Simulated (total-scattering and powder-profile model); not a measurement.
# Reading crystallite size from peak widths: LiZn

LiZn in the cubic space group Fd3̄m, with a = 6.234 Å. The lines were simulated for neutrons of 1.494 Å with everything equal but the crystallites: large ones, ones of 100 nm and 12 nm, and ones with a microstrain of 0.2 %. The left panel shows the shape that the simulation gives one line, without its neighbours; the right one shows the widths of all lines.

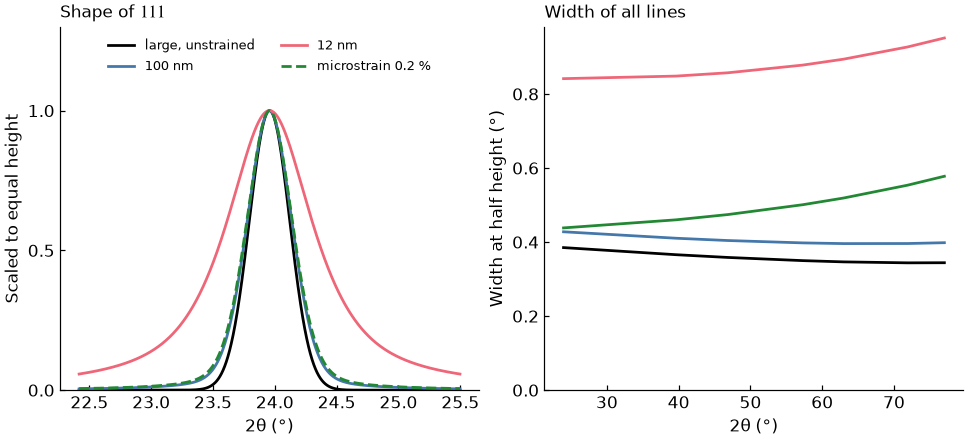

(111) at 24.0° is 0.385° wide for large, unstrained crystallites, which is the instrument's share, and 0.841° for crystallites of 12 nm. Scherrer's formula D = 0.9λ/(β cos θ), with the difference of 0.456° as β, gives 17.3 nm against the 12 nm put in; the two widths don't simply add, since the instrument's part is Gaussian and that of the size Lorentzian. Microstrain, a spread of the lattice constants, broadens lines by 4ε tan θ and so acts most at high angles (0.438° to 0.578° wide over this range at 0.2 %), while the size broadens them by 1/cos θ, nearly evenly at low angles. That difference tells the two apart.
